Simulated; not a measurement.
**PC5: from a guess to a relaxed structure**

Where does this trial cell of PC5 go when cell and atoms are let free?

Computed with an electronic-structure code (DFT PBE, scalar-relativistic, plane waves, PAW, unless a step's input says otherwise).

1 further run of the same task is left out (it didn't finish).

**1. Starting point**

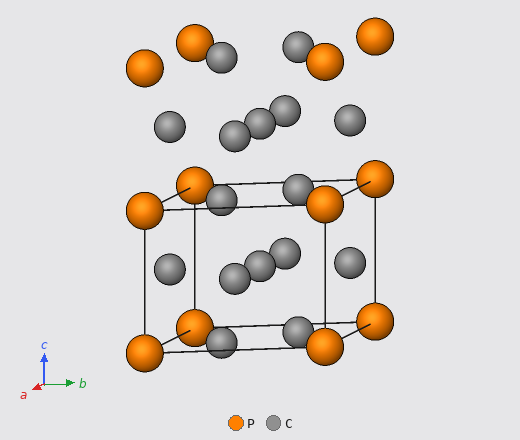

Start, viewed slightly off an axis; phosphorus orange, carbon grey. 1×1×2 cells are drawn. Atoms on the faces are drawn again on the opposite ones.

As a file:

```cif
data_structure
_symmetry_space_group_name_H-M 'P 1'
_symmetry_Int_Tables_number 1
_cell_length_a 4.8695
_cell_length_b 4.8695
_cell_length_c 3.7670
_cell_angle_alpha 90.000
_cell_angle_beta 90.000
_cell_angle_gamma 120.000
_cell_volume 77.36
loop_
_atom_site_label
_atom_site_type_symbol
_atom_site_fract_x
_atom_site_fract_y
_atom_site_fract_z
_atom_site_occupancy
P1 P 0.00000 0.00000 0.00000 1
C1 C 0.66667 0.33333 0.00000 1
C2 C 0.50000 0.00000 0.50000 1
C3 C 0.50000 0.50000 0.50000 1
C4 C 0.00000 0.50000 0.50000 1
C5 C 0.33333 0.66667 0.00000 1
```

The cell is invented: species swapped into a database cell of RbAu5 (P6/mmm, No. 191), with P on the Rb sites and C on the Au sites. Lengths come from tabulated atomic sizes and are only a guess.

**2. Probe: one point on a coarse mesh**

Contents of input.yaml:

```yaml
crystal:
  lattice:
    - [4.86953296, 0.0, 0.0]
    - [-2.43476648, 4.21713924, 0.0]
    - [0.0, 0.0, 3.76695123]
  atoms:
    - { symbol: P, position: [0.0, 0.0, 0.0] }
    - { symbol: C, position: [0.66666667, 0.33333333, 0.0] }
    - { symbol: C, position: [0.5, 0.0, 0.5] }
    - { symbol: C, position: [0.5, 0.5, 0.5] }
    - { symbol: C, position: [0.0, 0.5, 0.5] }
    - { symbol: C, position: [0.33333333, 0.66666667, 0.0] }
basis:
  ecutwfc: 420
kpoints:
  mp_grid: { grid: [6, 6, 4] }
hamiltonian:
  xc: pbe
scf:
  occupations: { method: gaussian, width: 0.1 }
  lower_state_search: "off"
output:
  forces: true
  stress: true
  eigenvalues: true
```

On the command line:

```
$ dft run input.yaml --threads 1 --pin off --max-ram 2560MiB --backend cpu --events-out ev --progress --plain --runs-dir out
```

What it wrote, shortened:

```text
Warning: RAYON_NUM_THREADS=1 ignored (pool sized by the plan → 1); use --threads N
[...]
Pseudopotentials: kind: paw
Pseudopotential: P, paw, valence charge 5, recommended cutoff 420 eV (normal), P.paw
Pseudopotential: C, paw, valence charge 4, recommended cutoff 420 eV (normal), C.paw
Functional definition: PBE
[...]
Crystal: 6 atoms, lattice volume = 77.356 Å³
Basis set: ecut = 420 eV, 1507 PW (Γ), exchange–correlation on 72×72×54 points (8 copies of the dense FFT grid, shifted against one another)
Bands: 19, of which v1, the nominal top of the filled ones, is band 13 counted from 1 (12 counted from 0)
Symmetry: 24 space group operations
Space group: P6/mmm (ITA 191), of the structure as read, at distance tolerance 4.3e-5 Å
[...]
  atom   1  P      0.00000000     0.00000000     0.00000000
  atom   2  C     -0.00000000    -0.00000000     0.00000000
  atom   3  C     -0.00000000     0.00000000     0.00000000
  atom   4  C      0.00000000    -0.00000000     0.00000000
  atom   5  C      0.00000000    -0.00000000     0.00000000
  atom   6  C      0.00000000     0.00000000     0.00000000
[...]
--- Stress (GPa, compression-positive) ---
      -23.755492      -0.000000      -0.000000
       -0.000000     -23.755492      -0.000000
       -0.000000      -0.000000     -30.164556
  P = ⅓ Tr σ = -25.8918 GPa (-258.918 kbar)
--- Band table (eV; the first three rows and the last of 21) ---
  k-point 0: bands = ["-9.0401", "-3.9439", "-3.5581", "-2.9749", "-2.9749", "-1.1804", "0.3823", "0.7401", "0.7401", "3.3418", "5.1031", "5.1031", "5.1846", "5.7328", "5.7328", "6.0691", "6.0971", "6.0971", "7.6220"]
[...]
```

Run time: 2.2 s. Hardware: 1 thread of Arm Neoverse V1, shared host; peak memory 0.32 GiB.

Read-out: pressure -25.9 GPa, largest force 0.00 eV/Å, gap on this mesh none (metal). A cheap, loose relaxation comes first.

**3. Spin check on a coarse mesh**

Contents of input.yaml:

```yaml
crystal:
  lattice:
    - [4.86953296, 0.0, 0.0]
    - [-2.43476648, 4.21713924, 0.0]
    - [0.0, 0.0, 3.76695123]
  atoms:
    - { symbol: P, position: [0.0, 0.0, 0.0] }
    - { symbol: C, position: [0.66666667, 0.33333333, 0.0], spin: 1.0 }
    - { symbol: C, position: [0.5, 0.0, 0.5], spin: 1.0 }
    - { symbol: C, position: [0.5, 0.5, 0.5], spin: 1.0 }
    - { symbol: C, position: [0.0, 0.5, 0.5], spin: 1.0 }
    - { symbol: C, position: [0.33333333, 0.66666667, 0.0], spin: 1.0 }
basis:
  ecutwfc: 420
kpoints:
  mp_grid: { grid: [6, 6, 4] }
hamiltonian:
  xc: pbe
scf:
  occupations: { method: gaussian, width: 0.1 }
  lower_state_search: "off"
output:
  forces: true
  stress: true
  eigenvalues: true
  populations: true
magnetization:
  spin_polarized: true
```

On the command line:

```
$ dft run input.yaml --threads 1 --pin off --max-ram 2560MiB --backend cpu --events-out ev --progress --plain --runs-dir out
```

What it wrote, shortened:

```text
[...]
SCF converged after 20 iterations
Magnetization: 0.0000 μB (12.5000 up, 12.5000 down)
Absolute magnetization: 0.0000 μB (∫|ρ↑−ρ↓|, with the PAW one-centre terms)
Spin contamination: 0.0000 ħ² per cell (⟨S²⟩ above its minimum at these occupations)
[...]
--- Löwdin populations: 6 sites ---
  site symbol       q [e]    m [muB]
     0      P      4.4845    -0.0000
     1      C      4.0968     0.0000
     2      C      4.0722     0.0000
     3      C      4.0722     0.0000
     4      C      4.0722     0.0000
     5      C      4.0968     0.0000
  spilling = 0.004205 (of n_electrons = 25.000000)
```

Run time: 11 s. Hardware: 1 thread of Arm Neoverse V1, shared host; peak memory 0.35 GiB.

Site by site:

```tsv
atom	Löwdin electrons
P1	4.48
C2	4.10
C3	4.07
C4	4.07
C5	4.07
C6	4.10
```

The same cell is solved with trial moments on C. The largest site moment that stays is 0.00 μB and the cell's total 0.00 μB. The workflow keeps spin only above 0.25 μB on a site, so the next run goes without spin.

[end of part 1 of 3]
